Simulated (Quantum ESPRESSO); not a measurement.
BiBrO: band-structure run (part 1 of 2)

- system: BiBrO (6 atoms in the cell)
- method: Kohn-Sham DFT of a periodic cell, r2SCAN, SG15 PBE 1.2, no spin polarisation (Quantum ESPRESSO 7.5)

The structure derives from an entry of the Crystallography Open Database.

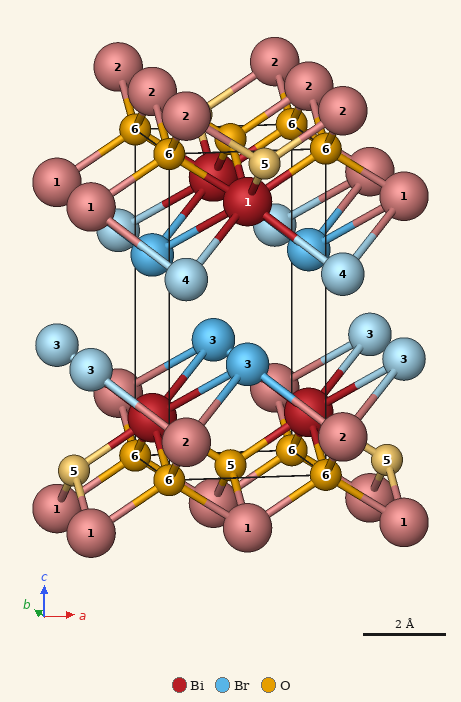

*The structure (ball-and-stick view of the cell of the calculation, seen slightly off an axis; neighbours outside the cell are drawn fainter; atoms are numbered from 1 in the order of the input). An atom can appear more than once, as a periodic image.*

The input:
```
&CONTROL
  calculation = 'scf'
  prefix = 'pwscf'
  outdir = './tmp'
  pseudo_dir = './pseudo'
  tprnfor = .true.
  tstress = .true.
  disk_io = 'low'
/
&SYSTEM
  ibrav = 0
  celldm(1) = 8
  nat = 6
  ntyp = 3
  ecutwfc = 88
  nbnd = 38
  input_dft = 'r2scan'
  occupations = 'smearing'
  smearing = 'fd'
  degauss = 0.00367493
  nosym = .true.
/
&ELECTRONS
  conv_thr = 1d-08
  electron_maxstep = 120
  mixing_beta = 0.5
/
ATOMIC_SPECIES
Bi   208.9804 Bi_ONCV_PBE-1.2.upf
Br    79.9040 Br_ONCV_PBE-1.2.upf
O     15.9990 O_ONCV_PBE-1.2.upf
CELL_PARAMETERS alat
  0.9250209380043   0.0000000000000   0.0000000000000
  0.0000000000000   0.9250209380043   0.0000000000000
  0.0000000000000   0.0000000000000   1.9079147385753
ATOMIC_POSITIONS crystal
Bi     0.5000000000    0.0000000000    0.8460000000
Bi     0.0000000000    0.5000000000    0.1540000000
Br     0.5000000000    0.0000000000    0.3470000000
Br     0.0000000000    0.5000000000    0.6530000000
O      0.5000000000    0.5000000000    0.0000000000
O      0.0000000000    0.0000000000    0.0000000000
K_POINTS automatic
5 5 3 0 0 0
```

File bands.in:
```
&CONTROL
  calculation = 'bands'
  prefix = 'pwscf'
  outdir = './tmp'
  pseudo_dir = './pseudo'
  disk_io = 'low'
  verbosity = 'high'
/
&SYSTEM
  ibrav = 0
  celldm(1) = 8
  nat = 6
  ntyp = 3
  ecutwfc = 88
  nbnd = 38
  input_dft = 'r2scan'
  occupations = 'smearing'
  smearing = 'fd'
  degauss = 0.00367493
  nosym = .true.
/
&ELECTRONS
  conv_thr = 1d-08
  electron_maxstep = 120
  mixing_beta = 0.5
  diago_full_acc = .true.
  startingwfc = 'random'
/
ATOMIC_SPECIES
Bi   208.9804 Bi_ONCV_PBE-1.2.upf
Br    79.9040 Br_ONCV_PBE-1.2.upf
O     15.9990 O_ONCV_PBE-1.2.upf
CELL_PARAMETERS alat
  0.9250209380043   0.0000000000000   0.0000000000000
  0.0000000000000   0.9250209380043   0.0000000000000
  0.0000000000000   0.0000000000000   1.9079147385753
ATOMIC_POSITIONS crystal
Bi     0.5000000000    0.0000000000    0.8460000000
Bi     0.0000000000    0.5000000000    0.1540000000
Br     0.5000000000    0.0000000000    0.3470000000
Br     0.0000000000    0.5000000000    0.6530000000
O      0.5000000000    0.5000000000    0.0000000000
O      0.0000000000    0.0000000000    0.0000000000
K_POINTS crystal
60
 0.0000000000  0.0000000000  0.0000000000 1
 0.0000000000  0.0833333333  0.0000000000 1
 0.0000000000  0.1666666667  0.0000000000 1
 0.0000000000  0.2500000000  0.0000000000 1
 0.0000000000  0.3333333333  0.0000000000 1
 0.0000000000  0.4166666667  0.0000000000 1
 0.0000000000  0.5000000000  0.0000000000 1
 0.0833333333  0.5000000000  0.0000000000 1
 0.1666666667  0.5000000000  0.0000000000 1
 0.2500000000  0.5000000000  0.0000000000 1
 0.3333333333  0.5000000000  0.0000000000 1
 0.4166666667  0.5000000000  0.0000000000 1
 0.5000000000  0.5000000000  0.0000000000 1
 0.4500000000  0.4500000000  0.0000000000 1
 0.4000000000  0.4000000000  0.0000000000 1
 0.3500000000  0.3500000000  0.0000000000 1
 0.3000000000  0.3000000000  0.0000000000 1
 0.2500000000  0.2500000000  0.0000000000 1
 0.2000000000  0.2000000000  0.0000000000 1
 0.1500000000  0.1500000000  0.0000000000 1
 0.1000000000  0.1000000000  0.0000000000 1
 0.0500000000  0.0500000000  0.0000000000 1
 0.0000000000  0.0000000000  0.0000000000 1
 0.0000000000  0.0000000000  0.1666666667 1
 0.0000000000  0.0000000000  0.3333333333 1
 0.0000000000  0.0000000000  0.5000000000 1
 0.0000000000  0.0714285714  0.5000000000 1
 0.0000000000  0.1428571429  0.5000000000 1
 0.0000000000  0.2142857143  0.5000000000 1
 0.0000000000  0.2857142857  0.5000000000 1
 0.0000000000  0.3571428571  0.5000000000 1
 0.0000000000  0.4285714286  0.5000000000 1
 0.0000000000  0.5000000000  0.5000000000 1
 0.0714285714  0.5000000000  0.5000000000 1
 0.1428571429  0.5000000000  0.5000000000 1
 0.2142857143  0.5000000000  0.5000000000 1
 0.2857142857  0.5000000000  0.5000000000 1
 0.3571428571  0.5000000000  0.5000000000 1
 0.4285714286  0.5000000000  0.5000000000 1
 0.5000000000  0.5000000000  0.5000000000 1
 0.4545454545  0.4545454545  0.5000000000 1
 0.4090909091  0.4090909091  0.5000000000 1
 0.3636363636  0.3636363636  0.5000000000 1
 0.3181818182  0.3181818182  0.5000000000 1
 0.2727272727  0.2727272727  0.5000000000 1
 0.2272727273  0.2272727273  0.5000000000 1
 0.1818181818  0.1818181818  0.5000000000 1
 0.1363636364  0.1363636364  0.5000000000 1
 0.0909090909  0.0909090909  0.5000000000 1
 0.0454545455  0.0454545455  0.5000000000 1
 0.0000000000  0.0000000000  0.5000000000 1
 0.0000000000  0.5000000000  0.0000000000 1
 0.0000000000  0.5000000000  0.1666666667 1
 0.0000000000  0.5000000000  0.3333333333 1
 0.0000000000  0.5000000000  0.5000000000 1
 0.5000000000  0.5000000000  0.0000000000 1
 0.5000000000  0.5000000000  0.1250000000 1
 0.5000000000  0.5000000000  0.2500000000 1
 0.5000000000  0.5000000000  0.3750000000 1
 0.5000000000  0.5000000000  0.5000000000 1
```

Hardware: 4 threads of Arm Neoverse V1, 24 GiB of memory available, shared host.

Command:
```bash
OMP_NUM_THREADS=1 mpirun -n 4 pw.x -nk 2 -in pw.in > pw.out
OMP_NUM_THREADS=1 mpirun -n 4 pw.x -nk 4 -in bands.in > bands.out
```

The program's output:
```
This program is part of the open-source Quantum ESPRESSO suite
     for quantum simulation of materials; please cite
         "P. Giannozzi et al., J. Phys.:Condens. Matter 21 395502 (2009);
         "P. Giannozzi et al., J. Phys.:Condens. Matter 29 465901 (2017);
         "P. Giannozzi et al., J. Chem. Phys. 152 154105 (2020);
          URL
     in publications or presentations arising from this work. More details at

     IMPORTANT: XC functional enforced from input :
     Exchange-correlation= R2SCAN
                           (   0   0   0   0   0 497 498)
     Any further DFT definition will be discarded
     Please, verify this is what you really want

     K-points division:     npool     =       2
     Subspace diagonalization in iterative solution of the eigenvalue problem:
     a serial algorithm will be used

     --------------------
     sticks:   dense  smooth     PW     G-vecs:    dense   smooth      PW
     Min         770     770    210                46611    46611    6814
     Max         771     771    211                46612    46612    6823
     Sum        1541    1541    421                93223    93223   13637

     Using Slab Decomposition

     bravais-lattice index     =            0
     lattice parameter (alat)  =       8.0000  a.u.
     unit-cell volume          =     835.8571 (a.u.)^3
     number of atoms/cell      =            6
     number of atomic types    =            3
     number of electrons       =        56.00
     number of Kohn-Sham states=           38
     kinetic-energy cutoff     =      88.0000  Ry
     charge density cutoff     =     352.0000  Ry
     scf convergence threshold =      1.0E-08
     mixing beta               =       0.5000
     number of iterations used =            8  plain     mixing
     Exchange-correlation= R2SCAN
                           (   0   0   0   0   0 497 498)

     celldm(1)=   8.000000  celldm(2)=   0.000000  celldm(3)=   0.000000
     celldm(4)=   0.000000  celldm(5)=   0.000000  celldm(6)=   0.000000

     crystal axes: (cart. coord. in units of alat)
               a(1) = (   0.925021   0.000000   0.000000 )
               a(2) = (   0.000000   0.925021   0.000000 )
               a(3) = (   0.000000   0.000000   1.907915 )

     reciprocal axes: (cart. coord. in units 2 pi/alat)
               b(1) = (  1.081057  0.000000  0.000000 )
               b(2) = (  0.000000  1.081057  0.000000 )
               b(3) = (  0.000000  0.000000  0.524132 )

     PseudoPot. # 1 for Bi read from file:
     Bi_ONCV_PBE-1.2.upf
     Pseudo is Norm-conserving, Zval = 15.0
     Generated using ONCVPSP code by D. R. Hamann
     Using radial grid of  602 points,  8 beta functions with:
                l(1) =   0
                l(2) =   0
                l(3) =   1
                l(4) =   1
                l(5) =   2
                l(6) =   2
                l(7) =   3
                l(8) =   3

     PseudoPot. # 2 for Br read from file:
     Br_ONCV_PBE-1.2.upf
     Pseudo is Norm-conserving, Zval =  7.0
     Generated using ONCVPSP code by D. R. Hamann
     Using radial grid of  602 points,  6 beta functions with:
                l(1) =   0
                l(2) =   0
                l(3) =   1
                l(4) =   1
                l(5) =   2
                l(6) =   2

     PseudoPot. # 3 for O  read from file:
     O_ONCV_PBE-1.2.upf
     Pseudo is Norm-conserving, Zval =  6.0
     Generated using ONCVPSP code by D. R. Hamann
     Using radial grid of  602 points,  4 beta functions with:
                l(1) =   0
                l(2) =   0
                l(3) =   1
                l(4) =   1

     atomic species   valence    mass     pseudopotential
     Bi               15.00   208.98040     Bi( 1.00)
     Br                7.00    79.90400     Br( 1.00)
     O                 6.00    15.99900     O ( 1.00)

     No symmetry found

   Cartesian axes

     site n.     atom                  positions (alat units)
         1        Bi     tau(   1) = (   0.4625105   0.0000000   1.6140959  )
         2        Bi     tau(   2) = (   0.0000000   0.4625105   0.2938189  )
         3        Br     tau(   3) = (   0.4625105   0.0000000   0.6620464  )
         4        Br     tau(   4) = (   0.0000000   0.4625105   1.2458683  )
         5        O      tau(   5) = (   0.4625105   0.4625105   0.0000000  )
         6        O      tau(   6) = (   0.0000000   0.0000000   0.0000000  )

     number of k points=    38  Fermi-Dirac smearing, width (Ry)=  0.0037
                       cart. coord. in units 2pi/alat
        k(    1) = (   0.0000000   0.0000000   0.0000000), wk =   0.0266667
        k(    2) = (   0.0000000   0.0000000   0.1747108), wk =   0.0533333
        k(    3) = (   0.0000000   0.2162113   0.0000000), wk =   0.0533333
        k(    4) = (   0.0000000   0.2162113   0.1747108), wk =   0.0533333
        k(    5) = (   0.0000000   0.2162113  -0.1747108), wk =   0.0533333
        k(    6) = (   0.0000000   0.4324226   0.0000000), wk =   0.0533333
        k(    7) = (   0.0000000   0.4324226   0.1747108), wk =   0.0533333
        k(    8) = (   0.0000000   0.4324226  -0.1747108), wk =   0.0533333
        k(    9) = (   0.2162113   0.0000000   0.0000000), wk =   0.0533333
        k(   10) = (   0.2162113   0.0000000   0.1747108), wk =   0.0533333
        k(   11) = (   0.2162113   0.0000000  -0.1747108), wk =   0.0533333
        k(   12) = (   0.2162113   0.2162113   0.0000000), wk =   0.0533333
        k(   13) = (   0.2162113   0.2162113   0.1747108), wk =   0.0533333
        k(   14) = (   0.2162113   0.2162113  -0.1747108), wk =   0.0533333
        k(   15) = (   0.2162113   0.4324226   0.0000000), wk =   0.0533333
        k(   16) = (   0.2162113   0.4324226   0.1747108), wk =   0.0533333
        k(   17) = (   0.2162113   0.4324226  -0.1747108), wk =   0.0533333
        k(   18) = (   0.2162113  -0.4324226   0.0000000), wk =   0.0533333
        k(   19) = (   0.2162113  -0.4324226   0.1747108), wk =   0.0533333
        k(   20) = (   0.2162113  -0.4324226  -0.1747108), wk =   0.0533333
        k(   21) = (   0.2162113  -0.2162113   0.0000000), wk =   0.0533333
        k(   22) = (   0.2162113  -0.2162113   0.1747108), wk =   0.0533333
        k(   23) = (   0.2162113  -0.2162113  -0.1747108), wk =   0.0533333
        k(   24) = (   0.4324226   0.0000000   0.0000000), wk =   0.0533333
        k(   25) = (   0.4324226   0.0000000   0.1747108), wk =   0.0533333
        k(   26) = (   0.4324226   0.0000000  -0.1747108), wk =   0.0533333
        k(   27) = (   0.4324226   0.2162113   0.0000000), wk =   0.0533333
        k(   28) = (   0.4324226   0.2162113   0.1747108), wk =   0.0533333
        k(   29) = (   0.4324226   0.2162113  -0.1747108), wk =   0.0533333
        k(   30) = (   0.4324226   0.4324226   0.0000000), wk =   0.0533333
        k(   31) = (   0.4324226   0.4324226   0.1747108), wk =   0.0533333
        k(   32) = (   0.4324226   0.4324226  -0.1747108), wk =   0.0533333
        k(   33) = (   0.4324226  -0.4324226   0.0000000), wk =   0.0533333
        k(   34) = (   0.4324226  -0.4324226   0.1747108), wk =   0.0533333
        k(   35) = (   0.4324226  -0.4324226  -0.1747108), wk =   0.0533333
        k(   36) = (   0.4324226  -0.2162113   0.0000000), wk =   0.0533333
        k(   37) = (   0.4324226  -0.2162113   0.1747108), wk =   0.0533333
        k(   38) = (   0.4324226  -0.2162113  -0.1747108), wk =   0.0533333

     Dense  grid:    93223 G-vectors     FFT dimensions: (  45,  45,  96)

     WARNING: libxc functional with ID  497 depends
      on external parameters: check the user_guide of
      QE if you need to modify them or to check their
      default values.

     WARNING: libxc functional with ID  498 depends
      on external parameters: check the user_guide of
      QE if you need to modify them or to check their
      default values.

     Initial potential from superposition of free atoms

     starting charge      55.8260, renormalised to      56.0000
     Starting wfcs are random

     Self-consistent Calculation

     iteration #  1     ecut=    88.00 Ry     beta= 0.50
     Davidson diagonalization with overlap
     ethr =  1.00E-02,  avg # of iterations = 11.0

     total energy              =    -387.99737762 Ry
     estimated scf accuracy    <      59.34297372 Ry

     iteration #  2     ecut=    88.00 Ry     beta= 0.50
     Davidson diagonalization with overlap
     ethr =  1.00E-02,  avg # of iterations =  1.0

     total energy              =    -388.10826067 Ry
     estimated scf accuracy    <      12.91312335 Ry

     iteration #  3     ecut=    88.00 Ry     beta= 0.50
     Davidson diagonalization with overlap
     ethr =  1.00E-02,  avg # of iterations =  1.7

     total energy              =    -387.63990914 Ry
     estimated scf accuracy    <      12.50409342 Ry

     iteration #  4     ecut=    88.00 Ry     beta= 0.50
     Davidson diagonalization with overlap
     ethr =  1.00E-02,  avg # of iterations =  1.6

     total energy              =    -388.45024678 Ry
     estimated scf accuracy    <       0.91242914 Ry

     iteration #  5     ecut=    88.00 Ry     beta= 0.50
     Davidson diagonalization with overlap
     ethr =  1.63E-03,  avg # of iterations =  1.7

     total energy              =    -388.54893632 Ry
     estimated scf accuracy    <       0.07036842 Ry

     iteration #  6     ecut=    88.00 Ry     beta= 0.50
     Davidson diagonalization with overlap
     ethr =  1.26E-04,  avg # of iterations =  3.1

     total energy              =    -388.55694177 Ry
     estimated scf accuracy    <       0.00309412 Ry

     iteration #  7     ecut=    88.00 Ry     beta= 0.50
     Davidson diagonalization with overlap
     c_bands:  1 eigenvalues not converged
     ethr =  5.53E-06,  avg # of iterations =  8.2

     total energy              =    -388.55849163 Ry
     estimated scf accuracy    <       0.00212706 Ry

     iteration #  8     ecut=    88.00 Ry     beta= 0.50
     Davidson diagonalization with overlap
     ethr =  3.80E-06,  avg # of iterations =  1.4

     total energy              =    -388.55840237 Ry
     estimated scf accuracy    <       0.00059812 Ry

     iteration #  9     ecut=    88.00 Ry     beta= 0.50
     Davidson diagonalization with overlap
     ethr =  1.07E-06,  avg # of iterations =  2.7

     total energy              =    -388.55852553 Ry
     estimated scf accuracy    <       0.00010908 Ry

     iteration # 10     ecut=    88.00 Ry     beta= 0.50
     Davidson diagonalization with overlap
     ethr =  1.95E-07,  avg # of iterations =  2.5

     total energy              =    -388.55854683 Ry
     estimated scf accuracy    <       0.00001722 Ry

     iteration # 11     ecut=    88.00 Ry     beta= 0.50
     Davidson diagonalization with overlap
     ethr =  3.07E-08,  avg # of iterations =  3.1

     total energy              =    -388.55854904 Ry
     estimated scf accuracy    <       0.00000300 Ry

     iteration # 12     ecut=    88.00 Ry     beta= 0.50
     Davidson diagonalization with overlap
     ethr =  5.36E-09,  avg # of iterations =  3.5

     total energy              =    -388.55854957 Ry
     estimated scf accuracy    <       0.00000006 Ry

     iteration # 13     ecut=    88.00 Ry     beta= 0.50
     Davidson diagonalization with overlap
     ethr =  1.09E-10,  avg # of iterations =  4.9

     total energy              =    -388.55854962 Ry
     estimated scf accuracy    <       0.00000004 Ry

     iteration # 14     ecut=    88.00 Ry     beta= 0.50
     Davidson diagonalization with overlap
     ethr =  6.75E-11,  avg # of iterations =  2.0

     End of self-consistent calculation

          k = 0.0000 0.0000 0.0000 ( 11677 PWs)   bands (ev):

   -14.5451 -14.2289 -14.2289 -14.2196 -14.2031 -14.1852 -14.1489 -14.1489
   -14.1412 -14.1104 -12.2559  -9.7076  -6.6820  -6.4440  -2.5183  -0.3147
     2.7630   2.7630   5.6186   5.7136   5.7136   5.8497   6.3872   6.5361
     6.5361   6.8185   6.8185   6.8995  10.1595  11.0880  12.8107  12.8107
    14.5198  14.5198  15.1653  16.4071  16.6590  17.4181

          k = 0.0000 0.0000 0.1747 ( 11598 PWs)   bands (ev):

   -14.5451 -14.2289 -14.2289 -14.2195 -14.2031 -14.1852 -14.1489 -14.1489
   -14.1412 -14.1104 -12.2552  -9.7076  -6.8081  -6.3004  -2.5298  -0.3436
     2.7713   2.7713   5.6182   5.6674   5.6707   5.6707   6.3666   6.3666
     6.5224   7.0634   7.0634   7.2615  10.0014  10.5739  12.6842  12.6842
    14.5787  14.5787  15.3671  16.3008  17.2654  18.4181

          k = 0.0000 0.2162 0.0000 ( 11636 PWs)   bands (ev):

   -14.5349 -14.2561 -14.2258 -14.2245 -14.2005 -14.1872 -14.1720 -14.1707
   -14.1289 -14.1152 -11.9496  -9.8762  -6.5488  -6.3284  -2.6886  -0.8229
     2.8486   3.0266   4.7217   5.3840   5.3937   5.4225   5.8383   6.6614
     6.8727   6.9174   7.2467   7.2702  11.3496  11.7145  12.2169  12.6392
    13.5461  14.1363  16.4428  16.6753  17.4346  18.3951

          k = 0.0000 0.2162 0.1747 ( 11647 PWs)   bands (ev):

   -14.5349 -14.2561 -14.2259 -14.2245 -14.2003 -14.1873 -14.1719 -14.1708
   -14.1289 -14.1152 -11.9489  -9.8762  -6.6473  -6.2224  -2.6667  -0.8753
     2.8057   3.0333   4.8693   5.2643   5.4106   5.4287   6.1452   6.4937
     6.7372   7.0629   7.1122   7.2838  11.1575  11.4830  12.6124  12.6460
    13.3858  14.0601  16.3640  17.4113  17.5079  18.7885

          k = 0.0000 0.2162-0.1747 ( 11647 PWs)   bands (ev):

   -14.5349 -14.2561 -14.2259 -14.2245 -14.2003 -14.1873 -14.1719 -14.1708
   -14.1289 -14.1152 -11.9489  -9.8762  -6.6473  -6.2224  -2.6667  -0.8753
     2.8057   3.0333   4.8693   5.2643   5.4106   5.4287   6.1452   6.4937
     6.7372   7.0629   7.1122   7.2838  11.1575  11.4830  12.6124  12.6460
    13.3858  14.0601  16.3640  17.4113  17.5079  18.7882

          k = 0.0000 0.4324 0.0000 ( 11632 PWs)   bands (ev):
```

Run time: the r2SCAN band structure behind this (6 atoms in its input) took 14 min of wall time on 4 MPI ranks of Arm Neoverse V1. The machine was shared with other jobs.
